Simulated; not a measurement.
# Al2O3: a Al vacancy, part 3 of 3

Aim: put a Al vacancy into a supercell of Al2O3, relax it, and see where its spin, its levels and any extra charge sit.

DFT PBE, scalar-relativistic, plane waves, PAW. The steps go on from the part before.

## 4. The neutral defect

input.yaml

```yaml
crystal:
  lattice:
    - [-4.7976, -2.769896, 4.462709]
    - [4.7976, -2.769896, 4.462709]
    - [0.0, 5.539791, 4.462709]
  atoms:
    - { symbol: Al, position: [0.4996756417, 0.5003129792, -0.0003772789] }
    - { symbol: Al, position: [0.4997087446, 0.0003357041, 0.4996075706] }
    - { symbol: Al, position: [-0.0003139217, 0.5003401912, 0.4996242316] }
    - { symbol: Al, position: [0.4996718341, 0.5003834117, 0.4996181646] }
    - { symbol: Al, position: [-0.0002855558, 0.0003386292, 0.4995942612] }
    - { symbol: Al, position: [-0.0003272734, 0.5003103144, -0.0004056451] }
    - { symbol: Al, position: [0.4996598405, 0.0003350163, -0.0003692228] }
    - { symbol: Al, position: [0.6928279341, 0.6934981583, 0.6927863901] }
    - { symbol: Al, position: [0.1903247459, 0.1895966178, 0.7003809875] }
    - { symbol: Al, position: [0.1889138996, 0.7010536134, 0.1902178052] }
    - { symbol: Al, position: [0.7004934004, 0.1909291884, 0.1888632885] }
    - { symbol: Al, position: [0.3065487742, 0.3072118949, 0.3064540758] }
    - { symbol: Al, position: [0.8091120291, 0.8110705213, 0.2988617193] }
    - { symbol: Al, position: [0.8104034191, 0.2995095148, 0.8089762852] }
    - { symbol: Al, position: [0.2988697864, 0.8097231363, 0.8103672873] }
    - { symbol: O, position: [0.4112876339, 0.5606060477, 0.2522207467] }
    - { symbol: O, position: [0.9081066337, 0.0588846876, 0.2683882189], spin: 0.28 }
    - { symbol: O, position: [0.9173496946, 0.5639069464, 0.7498561476], spin: 0.07 }
    - { symbol: O, position: [0.4141214497, 0.0594673621, 0.7507329334] }
    - { symbol: O, position: [0.4394066766, 0.7477614319, 0.5880260154] }
    - { symbol: O, position: [0.9405875409, 0.2492499848, 0.5851216908] }
    - { symbol: O, position: [0.9411226049, 0.7315184563, 0.0912621267], spin: 0.28 }
    - { symbol: O, position: [0.4361112829, 0.2500998205, 0.081970737], spin: 0.07 }
    - { symbol: O, position: [0.7470712774, 0.5887687517, 0.4394011823] }
    - { symbol: O, position: [0.2494761113, 0.082656477, 0.4360353034], spin: 0.07 }
    - { symbol: O, position: [0.2485495358, 0.5858712663, 0.9405025136] }
    - { symbol: O, position: [0.7308994431, 0.0919281765, 0.9410937331], spin: 0.28 }
    - { symbol: O, position: [0.2523068499, 0.4119459458, 0.559838426] }
    - { symbol: O, position: [0.7499458112, 0.9180080143, 0.5632040837], spin: 0.07 }
    - { symbol: O, position: [0.7507963553, 0.4147703399, 0.0586972194] }
    - { symbol: O, position: [0.2684160931, 0.9087033942, 0.0581771329], spin: 0.28 }
    - { symbol: O, position: [0.5599511832, 0.2529687744, 0.411183068] }
    - { symbol: O, position: [0.0588002731, 0.7514398318, 0.4140588732] }
    - { symbol: O, position: [0.0581826204, 0.2691005761, 0.9079334861], spin: 0.28 }
    - { symbol: O, position: [0.5632021504, 0.7505729608, 0.917265179], spin: 0.07 }
    - { symbol: O, position: [0.588083378, 0.4400911108, 0.7469959973] }
    - { symbol: O, position: [0.0912887817, 0.9418056157, 0.7308332337], spin: 0.28 }
    - { symbol: O, position: [0.0820192041, 0.4368131367, 0.2493442272], spin: 0.07 }
    - { symbol: O, position: [0.5852766383, 0.9412150492, 0.2485115506] }
magnetization:
  spin_polarized: true
basis:
  ecutwfc: 420
  fft_grid_basis: typed
kpoints:
  mp_grid: { grid: [3, 3, 3] }
hamiltonian:
  xc: pbe
  pseudopotentials: { kind: paw }
scf:
  occupations: { method: gaussian, width: 0.05 }
output:
  forces: true
  stress: false
  eigenvalues: true
  bader: true
  write_density: true
  volumetric_format: npy
  populations: true
```

Command:

```bash
dft run input.yaml --threads 4 --pin off --max-ram 10240MiB --backend cpu --events-out ev --progress --plain --runs-dir out
```

Log (excerpt; [...] marks lines left out):

```text
Warning: RAYON_NUM_THREADS=4 ignored (pool sized by the plan → 4); use --threads N
[...]
Pseudopotentials: kind: paw
Pseudopotential: Al, paw, valence charge 3, recommended cutoff 420 eV (normal), Al.paw
Pseudopotential: O, paw, valence charge 6, recommended cutoff 420 eV (normal), O.paw
Functional definition: PBE
[...]
Crystal: 39 atoms, lattice volume = 355.826 Å³
[...]
    28      O     -1.6333     0.0013     0.0811
    29      O     -1.6574     0.0012     0.0530
    30      O     -1.4011     0.0013     0.3399
    31      O     -1.6742     0.0011     0.0294
    32      O     -1.6575     0.0012     0.0530
    33      O     -1.4014     0.0013     0.3397
    34      O     -1.6333     0.0013     0.0811
    35      O     -1.6743     0.0011     0.0293
    36      O     -1.4014     0.0013     0.3397
    37      O     -1.6333     0.0013     0.0811
    38      O     -1.6574     0.0012     0.0530
  estimated error of the sums over rays = 5.2e-4 e
```

Wall time 3.4 min (4 threads of Arm Neoverse V1, shared host); peak memory 1.7 GiB.

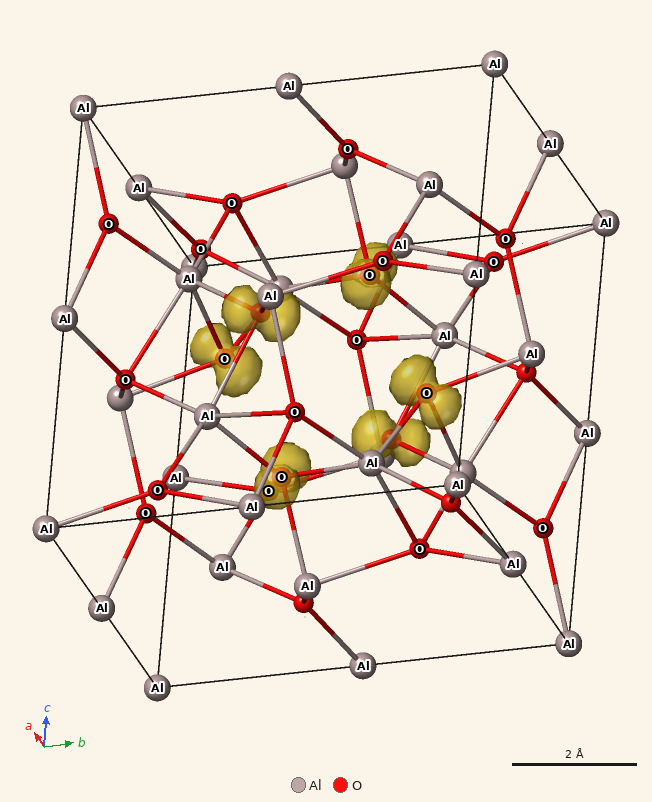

Spin density (up less down): yellow surfaces at +0.2 (nothing reaches −0.2) e/Å³, in the supercell (defect at the centre) seen at an oblique angle.

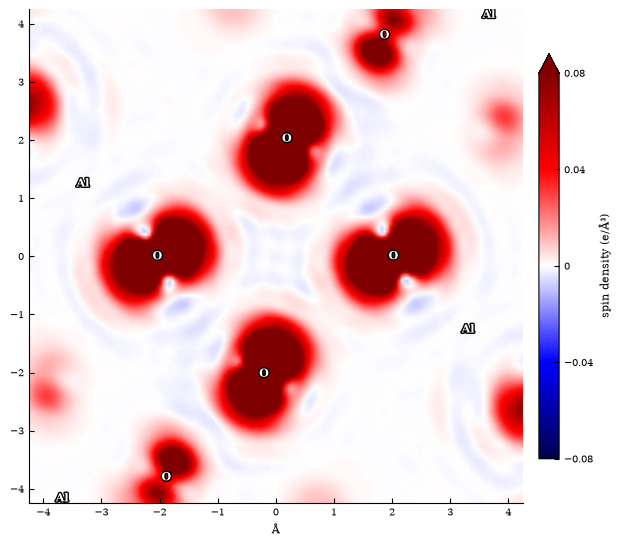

Second picture: a map on a plane through the defect site (centre) and two of its neighbours.

What does the spin density show?

The supercell carries 3.0 μB. The unpaired spin is localised: about 65 % lies on the atoms within 3.2 Å of the site, which are 30 % of all atoms; mostly on six O atoms 2.0 Å from the site (65 % together).

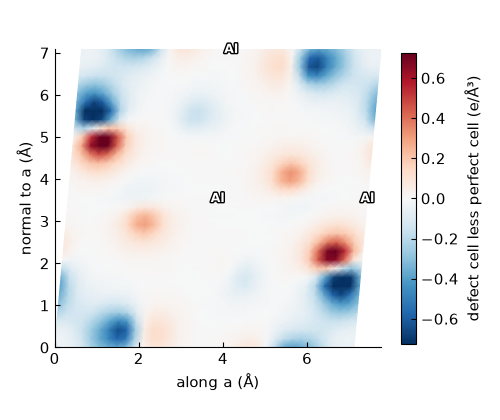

Density of the defect cell less that of the perfect one in a lattice plane of the grid's cell (edges 7.11 and 7.11 Å, at 0.000 of the third edge), which holds Al; moved atoms show as pairs of gain and loss.

## 5. Energy-resolved densities of the defect cell

input.yaml

```yaml
crystal:
  lattice:
    - [-4.7976, -2.769896, 4.462709]
    - [4.7976, -2.769896, 4.462709]
    - [0.0, 5.539791, 4.462709]
  atoms:
    - { symbol: Al, position: [0.4996756417, 0.5003129792, -0.0003772789] }
    - { symbol: Al, position: [0.4997087446, 0.0003357041, 0.4996075706] }
    - { symbol: Al, position: [-0.0003139217, 0.5003401912, 0.4996242316] }
    - { symbol: Al, position: [0.4996718341, 0.5003834117, 0.4996181646] }
    - { symbol: Al, position: [-0.0002855558, 0.0003386292, 0.4995942612] }
    - { symbol: Al, position: [-0.0003272734, 0.5003103144, -0.0004056451] }
    - { symbol: Al, position: [0.4996598405, 0.0003350163, -0.0003692228] }
    - { symbol: Al, position: [0.6928279341, 0.6934981583, 0.6927863901] }
    - { symbol: Al, position: [0.1903247459, 0.1895966178, 0.7003809875] }
    - { symbol: Al, position: [0.1889138996, 0.7010536134, 0.1902178052] }
    - { symbol: Al, position: [0.7004934004, 0.1909291884, 0.1888632885] }
    - { symbol: Al, position: [0.3065487742, 0.3072118949, 0.3064540758] }
    - { symbol: Al, position: [0.8091120291, 0.8110705213, 0.2988617193] }
    - { symbol: Al, position: [0.8104034191, 0.2995095148, 0.8089762852] }
    - { symbol: Al, position: [0.2988697864, 0.8097231363, 0.8103672873] }
    - { symbol: O, position: [0.4112876339, 0.5606060477, 0.2522207467], spin: 0.03 }
    - { symbol: O, position: [0.9081066337, 0.0588846876, 0.2683882189], spin: 0.28 }
    - { symbol: O, position: [0.9173496946, 0.5639069464, 0.7498561476], spin: 0.07 }
    - { symbol: O, position: [0.4141214497, 0.0594673621, 0.7507329334], spin: 0.05 }
    - { symbol: O, position: [0.4394066766, 0.7477614319, 0.5880260154], spin: 0.03 }
    - { symbol: O, position: [0.9405875409, 0.2492499848, 0.5851216908], spin: 0.05 }
    - { symbol: O, position: [0.9411226049, 0.7315184563, 0.0912621267], spin: 0.28 }
    - { symbol: O, position: [0.4361112829, 0.2500998205, 0.081970737], spin: 0.07 }
    - { symbol: O, position: [0.7470712774, 0.5887687517, 0.4394011823], spin: 0.03 }
    - { symbol: O, position: [0.2494761113, 0.082656477, 0.4360353034], spin: 0.07 }
    - { symbol: O, position: [0.2485495358, 0.5858712663, 0.9405025136], spin: 0.05 }
    - { symbol: O, position: [0.7308994431, 0.0919281765, 0.9410937331], spin: 0.28 }
    - { symbol: O, position: [0.2523068499, 0.4119459458, 0.559838426], spin: 0.03 }
    - { symbol: O, position: [0.7499458112, 0.9180080143, 0.5632040837], spin: 0.07 }
    - { symbol: O, position: [0.7507963553, 0.4147703399, 0.0586972194], spin: 0.05 }
    - { symbol: O, position: [0.2684160931, 0.9087033942, 0.0581771329], spin: 0.28 }
    - { symbol: O, position: [0.5599511832, 0.2529687744, 0.411183068], spin: 0.03 }
    - { symbol: O, position: [0.0588002731, 0.7514398318, 0.4140588732], spin: 0.05 }
    - { symbol: O, position: [0.0581826204, 0.2691005761, 0.9079334861], spin: 0.28 }
    - { symbol: O, position: [0.5632021504, 0.7505729608, 0.917265179], spin: 0.07 }
    - { symbol: O, position: [0.588083378, 0.4400911108, 0.7469959973], spin: 0.03 }
    - { symbol: O, position: [0.0912887817, 0.9418056157, 0.7308332337], spin: 0.28 }
    - { symbol: O, position: [0.0820192041, 0.4368131367, 0.2493442272], spin: 0.07 }
    - { symbol: O, position: [0.5852766383, 0.9412150492, 0.2485115506], spin: 0.05 }
magnetization:
  spin_polarized: true
basis:
  ecutwfc: 420
  fft_grid_basis: typed
kpoints:
  mp_grid: { grid: [3, 3, 3] }
hamiltonian:
  xc: pbe
  pseudopotentials: { kind: paw }
scf:
  occupations: { method: gaussian, width: 0.05 }
  n_extra_bands: 16
output:
  forces: true
  stress: false
  eigenvalues: true
  bader: false
  write_density: false
  volumetric_format: npy
  populations: true
  band_densities:
    - { e_range: [-0.25, 0.25] }
    - { e_range: [-1.2, 0.0] }
    - { e_range: [0.0, 1.2] }
  dos:
    e_range: [-30, 8]
    de: 0.02
    method: { smearing: { sigma: 0.03, scheme: gaussian } }
    projected: { site_lists: { Al: [Al], O: [O] } }
checkpoint:
  read: start.run
  write: ck
  compress: false
  write_wavefunctions: false
  write_every: 100000
```

Command:

```bash
dft run input.yaml --threads 4 --pin off --max-ram 10240MiB --backend cpu --events-out ev --progress --plain --runs-dir out
```

Log (excerpt; [...] marks lines left out):

```text
Warning: the band count 111 (scf.n_extra_bands) hosts the net moment |M| = 2.5800 μB (N_el = 189) but caps the reachable moment at 2·n_bands − N_el = 33.0000 μB, below the 135 bands that the automatic rule leaves for it — a moment growing past the seed, or the majority channel's smearing [...]
Warning: checkpoint.read: spin seed differs: saved 599d8f465d18…, current e8c7e092113e…; the loaded state replaces the seed-built initial guess (but the starting_ns of a DFT+U solve that opens without the state's occupation matrices), so the run may converge into the producing seed's [...]
Warning: RAYON_NUM_THREADS=4 ignored (pool sized by the plan → 4); use --threads N
[...]
    27      O      6.7849     0.0312
    28      O      6.7653     0.0838
    29      O      6.7775     0.0577
    30      O      6.6686     0.3555
    31      O      6.7848     0.0313
    32      O      6.7775     0.0577
    33      O      6.6688     0.3553
    34      O      6.7653     0.0838
    35      O      6.7849     0.0312
    36      O      6.6687     0.3553
    37      O      6.7653     0.0838
    38      O      6.7775     0.0577
  spilling = 0.008185 (of n_electrons = 189.000000)
--- Band densities, each state counted as filled ---
  window                                       electrons  max residual (eV)  cut levels
  e_range: [-0.25, 0.25]             0.000000 + 4.777778             1.3e-4           0
  e_range: [-1.2, 0]               16.259259 + 16.814815             4.7e-6           0
  e_range: [0, 1.2]                  0.000000 + 2.888889             1.3e-4           0
```

It took 56 s on 4 threads of Arm Neoverse V1, shared host; peak memory 1.4 GiB.

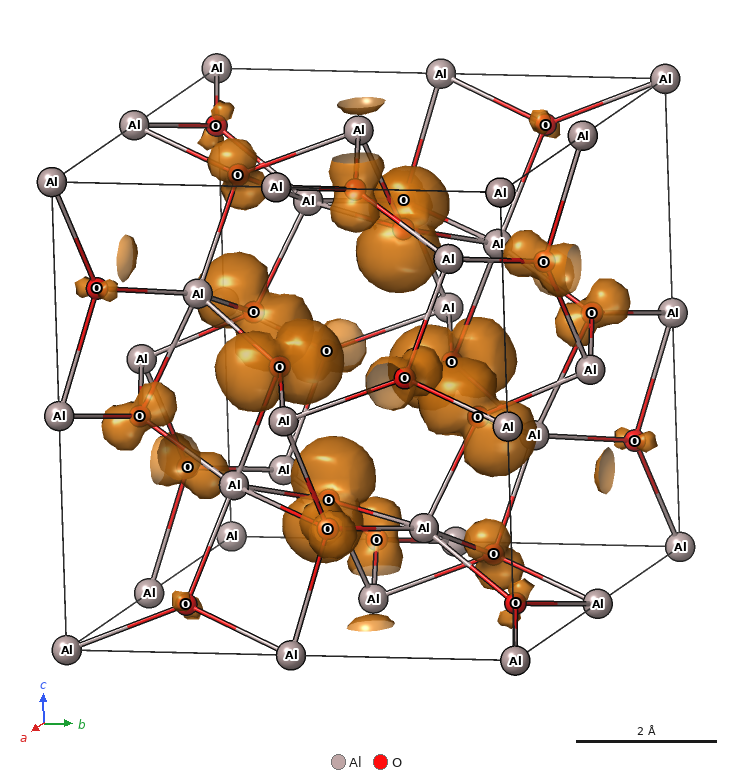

Density of the Kohn–Sham states between −0.25 and +0.25 eV from the Fermi level, scaled to one electron: orange surface at 0.015 1/Å³, in the supercell (defect at the centre) seen slightly off an axis.

Is this a localised defect state, and where does it sit?

- The state is localised: about 60 % lies on the atoms within 3.2 Å of the site, which are 30 % of all atoms; mostly on six O atoms 2.0 Å from the site (60 % together).
- Its character is O 2p (over 95 %).
- The perfect supercell's gap is 6.1 eV at this level.

## 6. The defect with charge -2

input.yaml

```yaml
crystal:
  lattice:
    - [-4.7976, -2.769896, 4.462709]
    - [4.7976, -2.769896, 4.462709]
    - [0.0, 5.539791, 4.462709]
  atoms:
    - { symbol: Al, position: [0.4996756417, 0.5003129792, -0.0003772789] }
    - { symbol: Al, position: [0.4997087446, 0.0003357041, 0.4996075706] }
    - { symbol: Al, position: [-0.0003139217, 0.5003401912, 0.4996242316] }
    - { symbol: Al, position: [0.4996718341, 0.5003834117, 0.4996181646] }
    - { symbol: Al, position: [-0.0002855558, 0.0003386292, 0.4995942612] }
    - { symbol: Al, position: [-0.0003272734, 0.5003103144, -0.0004056451] }
    - { symbol: Al, position: [0.4996598405, 0.0003350163, -0.0003692228] }
    - { symbol: Al, position: [0.6928279341, 0.6934981583, 0.6927863901] }
    - { symbol: Al, position: [0.1903247459, 0.1895966178, 0.7003809875] }
    - { symbol: Al, position: [0.1889138996, 0.7010536134, 0.1902178052] }
    - { symbol: Al, position: [0.7004934004, 0.1909291884, 0.1888632885] }
    - { symbol: Al, position: [0.3065487742, 0.3072118949, 0.3064540758] }
    - { symbol: Al, position: [0.8091120291, 0.8110705213, 0.2988617193] }
    - { symbol: Al, position: [0.8104034191, 0.2995095148, 0.8089762852] }
    - { symbol: Al, position: [0.2988697864, 0.8097231363, 0.8103672873] }
    - { symbol: O, position: [0.4112876339, 0.5606060477, 0.2522207467] }
    - { symbol: O, position: [0.9081066337, 0.0588846876, 0.2683882189], spin: 0.28 }
    - { symbol: O, position: [0.9173496946, 0.5639069464, 0.7498561476], spin: 0.07 }
    - { symbol: O, position: [0.4141214497, 0.0594673621, 0.7507329334] }
    - { symbol: O, position: [0.4394066766, 0.7477614319, 0.5880260154] }
    - { symbol: O, position: [0.9405875409, 0.2492499848, 0.5851216908] }
    - { symbol: O, position: [0.9411226049, 0.7315184563, 0.0912621267], spin: 0.28 }
    - { symbol: O, position: [0.4361112829, 0.2500998205, 0.081970737], spin: 0.07 }
    - { symbol: O, position: [0.7470712774, 0.5887687517, 0.4394011823] }
    - { symbol: O, position: [0.2494761113, 0.082656477, 0.4360353034], spin: 0.07 }
    - { symbol: O, position: [0.2485495358, 0.5858712663, 0.9405025136] }
    - { symbol: O, position: [0.7308994431, 0.0919281765, 0.9410937331], spin: 0.28 }
    - { symbol: O, position: [0.2523068499, 0.4119459458, 0.559838426] }
    - { symbol: O, position: [0.7499458112, 0.9180080143, 0.5632040837], spin: 0.07 }
    - { symbol: O, position: [0.7507963553, 0.4147703399, 0.0586972194] }
    - { symbol: O, position: [0.2684160931, 0.9087033942, 0.0581771329], spin: 0.28 }
    - { symbol: O, position: [0.5599511832, 0.2529687744, 0.411183068] }
    - { symbol: O, position: [0.0588002731, 0.7514398318, 0.4140588732] }
    - { symbol: O, position: [0.0581826204, 0.2691005761, 0.9079334861], spin: 0.28 }
    - { symbol: O, position: [0.5632021504, 0.7505729608, 0.917265179], spin: 0.07 }
    - { symbol: O, position: [0.588083378, 0.4400911108, 0.7469959973] }
    - { symbol: O, position: [0.0912887817, 0.9418056157, 0.7308332337], spin: 0.28 }
    - { symbol: O, position: [0.0820192041, 0.4368131367, 0.2493442272], spin: 0.07 }
    - { symbol: O, position: [0.5852766383, 0.9412150492, 0.2485115506] }
magnetization:
  spin_polarized: true
total_charge: -2
basis:
  ecutwfc: 420
  fft_grid_basis: typed
kpoints:
  mp_grid: { grid: [3, 3, 3] }
hamiltonian:
  xc: pbe
  pseudopotentials: { kind: paw }
scf:
  occupations: { method: gaussian, width: 0.05 }
output:
  forces: true
  stress: false
  eigenvalues: true
  bader: true
  write_density: true
  volumetric_format: npy
  populations: true
```

Command:

```bash
dft run input.yaml --threads 4 --pin off --max-ram 10240MiB --backend cpu --events-out ev --progress --plain --runs-dir out
```

Log (excerpt; [...] marks lines left out):

```text
Warning: RAYON_NUM_THREADS=4 ignored (pool sized by the plan → 4); use --threads N
[...]
Pseudopotentials: kind: paw
Pseudopotential: Al, paw, valence charge 3, recommended cutoff 420 eV (normal), Al.paw
Pseudopotential: O, paw, valence charge 6, recommended cutoff 420 eV (normal), O.paw
Functional definition: PBE
[...]
Crystal: 39 atoms, lattice volume = 355.826 Å³
[...]
    28      O     -1.6929     0.0012     0.0189
    29      O     -1.7052     0.0013     0.0126
    30      O     -1.5693     0.0014     0.1328
    31      O     -1.7114     0.0011     0.0035
    32      O     -1.7052     0.0013     0.0126
    33      O     -1.5695     0.0014     0.1326
    34      O     -1.6929     0.0012     0.0189
    35      O     -1.7115     0.0011     0.0034
    36      O     -1.5695     0.0014     0.1325
    37      O     -1.6929     0.0012     0.0189
    38      O     -1.7052     0.0013     0.0126
  estimated error of the sums over rays = 4.0e-4 e
```

Wall time 3.7 min (4 threads of Arm Neoverse V1, shared host); peak memory 1.7 GiB.

## 7. Summary of results

This closing draws on all 3 parts.

| quantity | value |
| --- | --- |
| gap of the perfect supercell on its mesh | 6.09 eV |
| neutral defect | moment 3.00 μB, largest force 0.01 eV/Å |
| charge -2 | moment 1.00 μB, largest force 1.18 eV/Å |

In words: The supercell carries 3.0 μB. The unpaired spin is localised: about 65 % lies on the atoms within 3.2 Å of the site, which are 30 % of all atoms; mostly on six O atoms 2.0 Å from the site (65 % together). The state is localised: about 60 % lies on the atoms within 3.2 Å of the site, which are 30 % of all atoms; mostly on six O atoms 2.0 Å from the site (60 % together). Its character is O 2p (over 95 %). The supercell is small: defect states overlap with their copies. A semilocal functional narrows the host's gap and tends to spread defect states.
